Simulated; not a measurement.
# Charge state 0 of Cs_i (4-fold void) in CsBr (Pm-3m)

How does the lattice of CsBr (Pm-3m) respond to Cs_i (4-fold void) at charge 0, and which states lie at the filling edge? The model is a cell of 54 host atoms with 1 Cs put in.

Method: plane-wave PAW DFT, PBEsol; relaxation and single points of a defect supercell.

**1. Set-up**

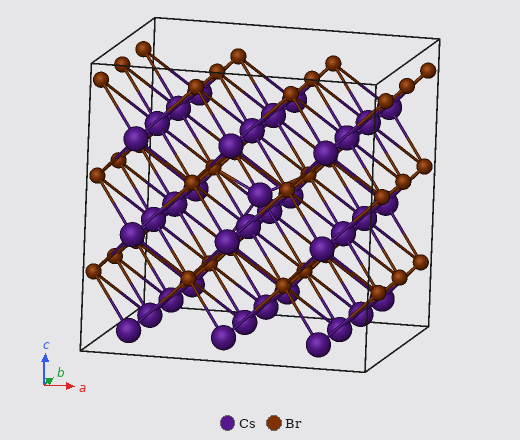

The starting structure, seen slightly off an axis (caesium purple, bromine brown). Some periodic images of atoms are drawn too.

The cell holds 55 atoms: 28 Cs and 27 Br. Cell: a = 12.728 Å, b = 12.728 Å, c = 12.728 Å, α = 90.0°, β = 90.0°, γ = 90.0°. It derives from CsBr (space group Pm-3m). Nearest the centre at fractional (0.667, 0.167, 0.750): Cs55 at 0.00 Å, Cs47 at 2.37 Å, Br42 at 2.37 Å, Br24 at 2.37 Å, Cs41 at 2.37 Å, Cs43 at 3.82 Å, Br40 at 3.82 Å, Cs37 at 3.82 Å.

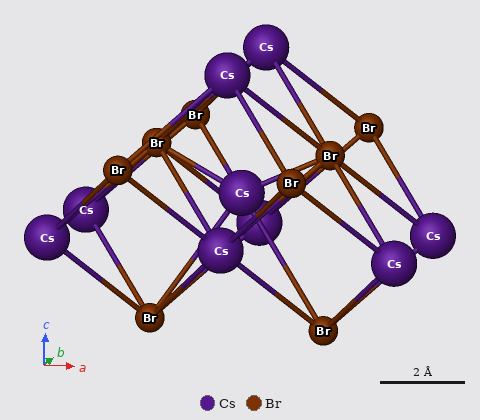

The atoms within 5 Å of the centre.

Known beforehand: the electronic dielectric constant, 2.98, and the static one, 12.13, from a response run on this crystal (DFPT, PBEsol) at that run's own cell.

The cell's shortest repeat is 12.7 Å.

Spin is on, and the cell's moment is fixed at 1 μB.

**2. Relaxing the atoms, PBEsol**

Each atom starts 0.05 Å or so off its site in a random direction: a symmetric start keeps its symmetry, and would miss off-centre moves and Jahn–Teller distortions. Forces are taken at one point at (¼, ¼, ¼). The electron count is odd, so at least one spin is unpaired; this run locks the moment at 1 μB.

File q0_M1.relax/input.yaml:

```yaml
crystal:
  lattice:
    - [12.72793179, 0.0, 0.0]
    - [0.0, 12.72793179, 0.0]
    - [0.0, 0.0, 12.72793179]
  atoms:
    - { symbol: Cs, position: [0.0, 0.0, 0.0] }
    - { symbol: Br, position: [0.16666667, 0.16666667, 0.16666667] }
    - { symbol: Cs, position: [0.0, 0.0, 0.33333333] }
    - { symbol: Br, position: [0.16666667, 0.16666667, 0.5] }
    - { symbol: Cs, position: [0.0, 0.0, 0.66666667] }
    - { symbol: Br, position: [0.16666667, 0.16666667, 0.83333333] }
    - { symbol: Cs, position: [0.0, 0.33333333, 0.0] }
    - { symbol: Br, position: [0.16666667, 0.5, 0.16666667] }
    - { symbol: Cs, position: [0.0, 0.33333333, 0.33333333] }
    - { symbol: Br, position: [0.16666667, 0.5, 0.5] }
    - { symbol: Cs, position: [0.0, 0.33333333, 0.66666667] }
    - { symbol: Br, position: [0.16666667, 0.5, 0.83333333] }
    - { symbol: Cs, position: [0.0, 0.66666667, 0.0] }
    - { symbol: Br, position: [0.16666667, 0.83333333, 0.16666667] }
    - { symbol: Cs, position: [0.0, 0.66666667, 0.33333333] }
    - { symbol: Br, position: [0.16666667, 0.83333333, 0.5] }
    - { symbol: Cs, position: [0.0, 0.66666667, 0.66666667] }
    - { symbol: Br, position: [0.16666667, 0.83333333, 0.83333333] }
    - { symbol: Cs, position: [0.33333333, 0.0, 0.0] }
    - { symbol: Br, position: [0.5, 0.16666667, 0.16666667] }
    - { symbol: Cs, position: [0.33333333, 0.0, 0.33333333] }
    - { symbol: Br, position: [0.5, 0.16666667, 0.5] }
    - { symbol: Cs, position: [0.33333333, 0.0, 0.66666667] }
    - { symbol: Br, position: [0.5, 0.16666667, 0.83333333] }
    - { symbol: Cs, position: [0.33333333, 0.33333333, 0.0] }
    - { symbol: Br, position: [0.5, 0.5, 0.16666667] }
    - { symbol: Cs, position: [0.33333333, 0.33333333, 0.33333333] }
    - { symbol: Br, position: [0.5, 0.5, 0.5] }
    - { symbol: Cs, position: [0.33333333, 0.33333333, 0.66666667] }
    - { symbol: Br, position: [0.5, 0.5, 0.83333333] }
    - { symbol: Cs, position: [0.33333333, 0.66666667, 0.0] }
    - { symbol: Br, position: [0.5, 0.83333333, 0.16666667] }
    - { symbol: Cs, position: [0.33333333, 0.66666667, 0.33333333] }
    - { symbol: Br, position: [0.5, 0.83333333, 0.5] }
    - { symbol: Cs, position: [0.33333333, 0.66666667, 0.66666667] }
    - { symbol: Br, position: [0.5, 0.83333333, 0.83333333] }
    - { symbol: Cs, position: [0.66666667, 0.0, 0.0] }
    - { symbol: Br, position: [0.83333333, 0.16666667, 0.16666667] }
    - { symbol: Cs, position: [0.66666667, 0.0, 0.33333333] }
    - { symbol: Br, position: [0.83333333, 0.16666667, 0.5] }
    - { symbol: Cs, position: [0.66666667, 0.0, 0.66666667] }
    - { symbol: Br, position: [0.83333333, 0.16666667, 0.83333333] }
    - { symbol: Cs, position: [0.66666667, 0.33333333, 0.0] }
    - { symbol: Br, position: [0.83333333, 0.5, 0.16666667] }
    - { symbol: Cs, position: [0.66666667, 0.33333333, 0.33333333] }
    - { symbol: Br, position: [0.83333333, 0.5, 0.5] }
    - { symbol: Cs, position: [0.66666667, 0.33333333, 0.66666667] }
    - { symbol: Br, position: [0.83333333, 0.5, 0.83333333] }
    - { symbol: Cs, position: [0.66666667, 0.66666667, 0.0] }
    - { symbol: Br, position: [0.83333333, 0.83333333, 0.16666667] }
    - { symbol: Cs, position: [0.66666667, 0.66666667, 0.33333333] }
    - { symbol: Br, position: [0.83333333, 0.83333333, 0.5] }
    - { symbol: Cs, position: [0.66666667, 0.66666667, 0.66666667] }
    - { symbol: Br, position: [0.83333333, 0.83333333, 0.83333333] }
    - { symbol: Cs, position: [0.666667, 0.166667, 0.75] }
  host:
    repeats: [3, 3, 3]
    atoms:
      - { symbol: Cs, position: [0.0, 0.0, 0.0] }
      - { symbol: Br, position: [0.5, 0.5, 0.5] }
basis:
  ecutwfc: 420
  xc_grid: 2
hamiltonian:
  xc: pbesol
  pseudopotentials: { kind: paw, paw: { folder: soft_1 }, xc_functional: pbe }
kpoints:
  mp_grid: { grid: [1, 1, 1], shift: [0.25, 0.25, 0.25] }
magnetization:
  spin_polarized: true
  initial_magnetization: 1
  spin_locking: { lock_magnetization: hard }
scf:
  occupations: { method: fixed }
  max_iter: 100
output:
  forces: true
  charged_corrections:
    epsilon: 2.98
    static_epsilon: 12.13
    defect_position: [0.666667, 0.166667, 0.75]
relax:
  f_tol: 0.02
  max_steps: 80
  random_displacement: { amplitude: 0.05, seed: 4498 }
checkpoint:
  write: "../q0_M1.relax.run"
  compress: false
  write_wavefunctions: true
  write_every: 100000
```

On the command line:

```bash
$ dft run input.yaml --threads 4 --pin off --max-ram 15073MiB --backend cpu --events-out ev --progress --plain --runs-dir out
```

Numbers of over 12 decimals in the logs are rounded to 6 here.

The log of the run:

```text
[... repeated set-up lines and file paths are left out, and long positions are rounded to six places ...]
Engine: dft, aarch64-unknown-linux-gnu
Pseudopotentials: kind: paw
Pseudopotential: Cs, paw, valence charge 9, recommended cutoff 420 eV (normal), soft_1/Cs.paw
Pseudopotential: Br, paw, valence charge 7, recommended cutoff 420 eV (normal), soft_1/Br.paw
Functional definition: PBEsol
  exchange = pbesol_x
  correlation = pbesol_c
Crystal: 55 atoms, lattice volume = 2061.928 Å³
Basis set: ecut = 420 eV, 40339 PW (Γ), exchange–correlation on 180×180×180 points (8 copies of the dense FFT grid, shifted against one another)
Bands: 276, of which v1, the nominal top of the filled ones, is band 221 counted from 1 (220 counted from 0)
Symmetry: 1 space group operations
k-points: 1
Non-local potential: Cs, projectors of the file, l = 0: 3, l = 1: 2, l = 2: 2, l = 3: 2
Non-local potential: Br, projectors of the file, l = 0: 2, l = 1: 2, l = 2: 2
PAW form: soft (Blöchl's): semilocal exchange-correlation on the pseudo side does not see the compensation charge
PAW frozen core: Cs, regenerated for the run's functional, and the local potential with it (the file was generated under x = pbe(κ = 0.804, μ = 0.219515), c = pbe(β = 0.066725))
PAW frozen core: Br, regenerated for the run's functional, and the local potential with it (the file was generated under x = pbe(κ = 0.804, μ = 0.219515), c = pbe(β = 0.066725))
PAW one-centre angular grid: Cs, 194 points (default); XC on 64 Gauss nodes
PAW one-centre angular grid: Br, 110 points (default); XC on 64 Gauss nodes
Initial density: superposition of atomic densities (chi_scale 0.1, normalization cell, long waves kept (reshape's long-wave potential 0.20 eV rms))
Starting moments: Σ|m| = 1 μB on 55 of 55 sites
Initial wavefunctions: pseudopotential atomic-orbital guess
Functional: x = pbesol(κ = 0.804, μ = 0.123457), c = pbesol(β = 0.046)
SCF iter   1: F=—  HF=-230391.897806 eV  |F-HF|=—  |Δ(HF+E_count)|=         —  Δρ=1.74e-2 (↑1.74e-2 ↓1.65e-2)  dr2=6.82e1  dr2_m=5.14e-2  M=1.000 μB ∫|m|=1.039 μB  β_m=0.30  ethr=3.10e-3  ⟨swp⟩=7.0  Hψ=2242  notcnv=0  defer=106
preconditioner: auto → Resta (q_TF=auto, 2.110 Å⁻¹)  ε∞=3.2  [insulator: Δε(μ)=0.332 eV  Ē_g=10.638 eV  n_scr=340 (ndim 8)  ℏωp=15.9 eV  f_vac=0.001  ε∞_Penn≈3.2]
spin=Collinear: Resta preconditioning applied to the charge; magnetization (m = ρ↑ − ρ↓) channel mixes plain (no charge-response kernel on spin).
SCF iter   2: F=—  HF=-230377.474558 eV  |F-HF|=—  |Δ(HF+E_count)|=    1.44e1  Δρ=9.42e-3 (↑9.42e-3 ↓8.93e-3)  dr2=1.84e1  dr2_m=2.10e-2  M=1.000 μB ∫|m|=1.070 μB  β_m=0.46  ethr=3.10e-3  ⟨swp⟩=4.0  Hψ=1193  notcnv=0  defer=106
SCF iter   3: F=—  HF=-230371.449935 eV  |F-HF|=—  |Δ(HF+E_count)|=    6.02e0  Δρ=2.33e-3 (↑2.33e-3 ↓2.31e-3)  dr2=9.70e-1  dr2_m=1.77e-3  M=1.000 μB ∫|m|=1.050 μB  β_m=0.63  ethr=3.10e-3  ⟨swp⟩=7.0  Hψ=975  notcnv=0  defer=106
SCF iter   4: F=—  HF=-230371.176130 eV  |F-HF|=—  |Δ(HF+E_count)|=   2.74e-1  Δρ=9.81e-4 (↑9.81e-4 ↓8.90e-4)  dr2=1.10e-1  dr2_m=1.12e-3  M=1.000 μB ∫|m|=1.062 μB  β_m=0.75  ethr=2.20e-4  ⟨swp⟩=8.5  Hψ=1018  notcnv=0  defer=107
SCF iter   5: F=—  HF=-230371.179095 eV  |F-HF|=—  |Δ(HF+E_count)|=   2.96e-3  Δρ=2.65e-4 (↑2.65e-4 ↓2.33e-4)  dr2=8.20e-3  dr2_m=1.09e-4  M=1.000 μB ∫|m|=1.072 μB  β_m=0.85  ethr=2.48e-5  ⟨swp⟩=6.5  Hψ=995  notcnv=0  defer=107
SCF iter   6: F=—  HF=-230371.180440 eV  |F-HF|=—  |Δ(HF+E_count)|=   1.35e-3  Δρ=8.67e-5 (↑8.67e-5 ↓5.31e-5)  dr2=6.02e-4  dr2_m=2.35e-5  M=1.000 μB ∫|m|=1.073 μB  β_m=0.93  ethr=1.86e-6  ⟨swp⟩=5.5  Hψ=1239  notcnv=0  defer=108
SCF iter   7: F=—  HF=-230371.180765 eV  |F-HF|=—  |Δ(HF+E_count)|=   3.25e-4  Δρ=4.35e-5 (↑4.35e-5 ↓1.62e-5)  dr2=2.16e-4  dr2_m=7.25e-6  M=1.000 μB ∫|m|=1.074 μB  β_m=0.94  ethr=1.36e-7  ⟨swp⟩=5.0  Hψ=1128  notcnv=0  defer=107
SCF iter   8: F=—  HF=-230371.180779 eV  |F-HF|=—  |Δ(HF+E_count)|=   1.44e-5  Δρ=2.47e-5 (↑2.47e-5 ↓8.84e-6)  dr2=4.90e-5  dr2_m=2.26e-6  M=1.000 μB ∫|m|=1.074 μB  β_m=0.97  ethr=4.90e-8  ⟨swp⟩=4.5  Hψ=980  notcnv=0  defer=107
SCF iter   9: F=—  HF=-230371.180793 eV  |F-HF|=—  |Δ(HF+E_count)|=   1.37e-5  Δρ=1.56e-5 (↑1.56e-5 ↓5.94e-6)  dr2=1.71e-5  dr2_m=9.07e-7  M=1.000 μB ∫|m|=1.074 μB  β_m=0.98  ethr=1.11e-8  ⟨swp⟩=4.5  Hψ=948  notcnv=0  defer=107
SCF iter  10: F=—  HF=-230371.180800 eV  |F-HF|=—  |Δ(HF+E_count)|=   7.39e-6  Δρ=9.13e-6 (↑9.13e-6 ↓2.73e-6)  dr2=7.21e-6  dr2_m=3.19e-7  M=1.000 μB ∫|m|=1.074 μB  β_m=0.99  ethr=2.27e-9  ⟨swp⟩=8.0  Hψ=1835  notcnv=0
SCF iter  11: F=-230371.180801 eV  HF=-230371.180802 eV  |F-HF|=5.45e-7  |Δ(HF+E_count)|=   1.37e-6  Δρ=2.24e-6 (↑2.24e-6 ↓1.94e-6)  dr2=8.26e-7  dr2_m=3.70e-9  M=1.000 μB ∫|m|=1.073 μB  ethr=1.63e-9  ⟨swp⟩=7.0  Hψ=1831  notcnv=0
SCF 1 converged in 11 iterations: F = -230371.180801 eV  dr2 = 8.26e-7
  greatest PAW one-centre occupation: 0.939 electrons in one spin orbital (limit 2), on the Cs atom at site 54 (counted from 0), in its partial waves of l = 0
relax step   1: F+E_penalty+E_count = -230371.18080123 eV  Δ(F+E_penalty+E_count) = +0.000e0 eV  max|allowed force component| = 1.225e1 eV/Å  Δτ_max = 0.0000 Å  (11 SCF iters, dr2 threshold 1.00e-5 eV, accepted)
[... the SCF cycles and remarks between the steps are left out from here to the last step ...]
relax step   2: F+E_penalty+E_count = -230377.07705700 eV  Δ(F+E_penalty+E_count) = -5.896e0 eV  max|allowed force component| = 6.271e0 eV/Å  Δτ_max = 0.1964 Å  (7 SCF iters, dr2 threshold 1.00e-4 eV, accepted)
relax step   3: F+E_penalty+E_count = -230380.74395345 eV  Δ(F+E_penalty+E_count) = -3.667e0 eV  max|allowed force component| = 3.486e0 eV/Å  Δτ_max = 0.1950 Å  (7 SCF iters, dr2 threshold 1.00e-4 eV, accepted)
relax step   4: F+E_penalty+E_count = -230382.66099040 eV  Δ(F+E_penalty+E_count) = -1.917e0 eV  max|allowed force component| = 1.330e0 eV/Å  Δτ_max = 0.1992 Å  (6 SCF iters, dr2 threshold 1.00e-4 eV, accepted)
relax step   5: F+E_penalty+E_count = -230383.50486363 eV  Δ(F+E_penalty+E_count) = -8.439e-1 eV  max|allowed force component| = 5.493e-1 eV/Å  Δτ_max = 0.2000 Å  (5 SCF iters, dr2 threshold 1.00e-4 eV, accepted)
relax step   6: F+E_penalty+E_count = -230383.75477853 eV  Δ(F+E_penalty+E_count) = -2.499e-1 eV  max|allowed force component| = 6.534e-2 eV/Å  Δτ_max = 0.1772 Å  (6 SCF iters, dr2 threshold 4.39e-5 eV, accepted)
relax step   7: F+E_penalty+E_count = -230383.77613065 eV  Δ(F+E_penalty+E_count) = -2.135e-2 eV  max|allowed force component| = 6.345e-2 eV/Å  Δτ_max = 0.2000 Å  (8 SCF iters, accepted)
relax step   8: F+E_penalty+E_count = -230383.77990509 eV  Δ(F+E_penalty+E_count) = -3.774e-3 eV  max|allowed force component| = 2.782e-2 eV/Å  Δτ_max = 0.0688 Å  (7 SCF iters, accepted)
SCF iter   1: F=—  HF=-230383.785025 eV  |F-HF|=—  |Δ(HF+E_count)|=         —  Δρ=1.99e-4 (↑1.99e-4 ↓1.86e-4)  dr2=7.47e-3  dr2_m=2.46e-5  M=1.000 μB ∫|m|=1.061 μB  β_m=0.30  ethr=1.28e-5  ⟨swp⟩=6.0  Hψ=1179  notcnv=0  defer=107
SCF iter   2: F=—  HF=-230383.783773 eV  |F-HF|=—  |Δ(HF+E_count)|=   1.25e-3  Δρ=1.27e-4 (↑1.27e-4 ↓1.18e-4)  dr2=2.93e-3  dr2_m=1.16e-5  M=1.000 μB ∫|m|=1.061 μB  β_m=0.55  ethr=1.69e-6  ⟨swp⟩=2.0  Hψ=676  notcnv=0  defer=107
SCF iter   3: F=—  HF=-230383.783055 eV  |F-HF|=—  |Δ(HF+E_count)|=   7.18e-4  Δρ=2.33e-5 (↑2.33e-5 ↓2.03e-5)  dr2=4.67e-5  dr2_m=1.14e-6  M=1.000 μB ∫|m|=1.061 μB  β_m=0.72  ethr=6.64e-7  ⟨swp⟩=3.0  Hψ=786  notcnv=0  defer=107
SCF iter   4: F=—  HF=-230383.782591 eV  |F-HF|=—  |Δ(HF+E_count)|=   4.65e-4  Δρ=6.70e-6 (↑6.70e-6 ↓5.78e-6)  dr2=7.85e-6  dr2_m=6.33e-8  M=1.000 μB ∫|m|=1.061 μB  β_m=0.77  ethr=1.06e-8  ⟨swp⟩=2.5  Hψ=892  notcnv=0  defer=103
SCF iter   5: F=—  HF=-230383.782592 eV  |F-HF|=—  |Δ(HF+E_count)|=   9.64e-7  Δρ=2.06e-6 (↑2.06e-6 ↓1.77e-6)  dr2=5.95e-7  dr2_m=4.35e-9  M=1.000 μB ∫|m|=1.061 μB  β_m=0.88  ethr=1.78e-9  ⟨swp⟩=2.5  Hψ=817  notcnv=0  defer=103
iter 6 did not close the SCF: its close was put off for a magnetic moment that had not settled (scf_convergence_deferred on its scf_iter line)
SCF iter   6: F=-230383.782592 eV  HF=-230383.782592 eV  |F-HF|=9.08e-9  |Δ(HF+E_count)|=   2.39e-7  Δρ=5.37e-7 (↑5.37e-7 ↓4.55e-7)  dr2=3.69e-8  dr2_m=9.21e-10  M=1.000 μB ∫|m|=1.061 μB  β_m=0.94  ethr=2.27e-11  ⟨swp⟩=5.0  Hψ=1775  notcnv=0
SCF iter   7: F=-230383.782592 eV  HF=-230383.782592 eV  |F-HF|=3.49e-10  |Δ(HF+E_count)|=   2.03e-8  Δρ=1.57e-7 (↑1.57e-7 ↓1.33e-7)  dr2=3.50e-9  dr2_m=3.44e-11  M=1.000 μB ∫|m|=1.061 μB  ethr=8.36e-12  ⟨swp⟩=1.0  Hψ=1451  notcnv=0
SCF 9 converged in 7 iterations: F = -230383.782592 eV  dr2 = 3.50e-9
relax step   9: F+E_penalty+E_count = -230383.78259194 eV  Δ(F+E_penalty+E_count) = -2.687e-3 eV  max|allowed force component| = 9.654e-3 eV/Å  Δτ_max = 0.0282 Å  (7 SCF iters, accepted)
NSCF: frozen V_eff on 1 k-points
the band table was solved once a step of the walk had ended and its energy, with any forces and stress, was formed, with the checks that follow a solve (2832 applications of the Hamiltonian). They found nothing against the state; [...]
SCF converged after 7 iterations
Stability checked in part: among states of this total moment the steps that led to this state did not find it unstable. No probe was made; neither looks for a lower state of another moment (fixed_total_moment; see scf.lower_state_search)
Magnetization: 1.0000 μB (221.0000 up, 220.0000 down)
Absolute magnetization: 1.0632 μB (∫|ρ↑−ρ↓|, with the PAW one-centre terms)
Spin contamination: 0.0014 ħ² per cell (⟨S²⟩ above its minimum at these occupations)
Per-site moments (μB) at R_I (Å): [(0.000732955, 1.366092), (0.000585286, 1.496622), (0.000799128, 1.462597), [... 52 left out ...]
Free energy (F): -230383.782592 eV
Harris-Foulkes:  -230383.782592 eV  (|F-HF|=3.49e-10)
Internal energy: -230383.782592 eV  (E = F + TS)
E sigma→0 (E₀):  -230383.782592 eV
Fermi energy:    8.125628 (↑ 8.125628, ↓ 3.847644) eV
--- Per-component energies (eV) ---
  E_band       = -1408.232193
  E_kinetic    = 7639.353952
  E_local      = -10291.516143  (includes V_loc(G=0)·N_el)
  E_nonlocal   = 2068.831233
  E_hartree    = 3198.391370
  E_xc         = -10287.839490
  E_vxc        = -6845.837888  (∫ρ·V_xc dr)
  E_paw        = -200623.520974  (= ΣΔE_a)
  E_vpaw       = -375.845569  (= ΣTr[D̂ρ^β])
  E_aug_tail   = -0.000130  (compensation charges beyond the density's cutoff)
  E_ewald      = -22094.010315
  E_core_change = 6.527906  (= ΣΔE_core)
  E_smearing   = -0.000000  (= −TS)
  E_closure    = -0.000000  (closes the sum)
  Σ components = -230383.782592   (vs F -230383.782592, Δ=0.00e0)
--- Forces (eV/Å), atoms counted from 1 ---
  atom   1  Cs    -0.00178830     0.00061029     0.00001095
  atom   2  Br    -0.00037505     0.00029409    -0.00089384
  [... 19 atoms left out ...]
  atom  22  Br     0.00086297    -0.00014548     0.00203871
  [... 1 atom left out ...]
  atom  24  Br    -0.00250993     0.00217431     0.00064790
  [... 12 atoms left out ...]
  atom  37  Cs     0.00093897    -0.00078031    -0.00140050
  [... 2 atoms left out ...]
  atom  40  Br    -0.00096136    -0.00042299     0.00260872
  atom  41  Cs    -0.00016259    -0.00336967    -0.00098077
  atom  42  Br     0.00114761    -0.00078910     0.00228848
  atom  43  Cs     0.00076501    -0.00105788    -0.00013501
  [... 3 atoms left out ...]
  atom  47  Cs     0.00034245     0.00324619    -0.00424054
  atom  48  Br    -0.00013821     0.00123859    -0.00061912
  [... 6 atoms left out ...]
  atom  55  Cs     0.00151400     0.00084136     0.00965468
  max |Σ_I F_I| component: 2.04e-5 eV/Å
--- Band table (eV) ---
  k-point 0 ↑: bands = ["-16.5188", "-16.4362", "-16.3082", "-16.2944", [... 268 left out ...] "10.3356", "10.3548", "10.3831", "10.3904"]
  k-point 0 ↓: bands = ["-16.5016", "-16.4164", "-16.2964", "-16.2878", [... 268 left out ...] "10.3666", "10.3727", "10.4004", "10.4193"]
--- Relaxed structure (9 steps of the walk, 9 accepted, 0 SCFs on fresh bases) ---
  F+E_penalty+E_count = -230383.78259194 eV   max|allowed force component| = 9.654e-3 eV/Å
  atoms:
    - { symbol: Cs, position: [0.009045, -0.008815, 0.013720] }
    - { symbol: Br, position: [0.166117, 0.166674, 0.176179] }
    [... 19 atoms left out ...]
    - { symbol: Br, position: [0.506932, 0.166385, 0.514419] }
    [... 1 atom left out ...]
    - { symbol: Br, position: [0.453893, 0.165688, 0.873171] }
    [... 12 atoms left out ...]
    - { symbol: Cs, position: [0.666110, -0.005940, -0.002464] }
    [... 2 atoms left out ...]
    - { symbol: Br, position: [0.825782, 0.166905, 0.514237] }
    - { symbol: Cs, position: [0.665854, -0.053083, 0.614527] }
    - { symbol: Br, position: [0.879143, 0.167592, 0.873338] }
    - { symbol: Cs, position: [0.666151, 0.338688, -0.002122] }
    [... 3 atoms left out ...]
    - { symbol: Cs, position: [0.666090, 0.386330, 0.613369] }
    - { symbol: Br, position: [0.831319, 0.501800, 0.826015] }
    [... 6 atoms left out ...]
    - { symbol: Cs, position: [0.666677, 0.167175, 0.755858] }
```

Wall time 7.1 min (4 threads of Arm Neoverse V2, shared host); peak memory 5.5 GiB.

(Part 1 of 2 ends here.)

[Logs are printed without paths, hosts, clocks, repeated set-up lines and the standing remarks that a program may print on its own settings, such as how far it seeks lower states.]

[Hosts, paths, dates, database ids (printed as entryN), source tags and the programs' standing remarks are cut or masked in the printed files.]

[A defect's name tells the site on which it was built; relaxed atoms can leave that site.]

[For some hosts the program warned that the k-mesh of the response run may be too coarse for force constants and the static dielectric constant; such warnings are not shown here.]
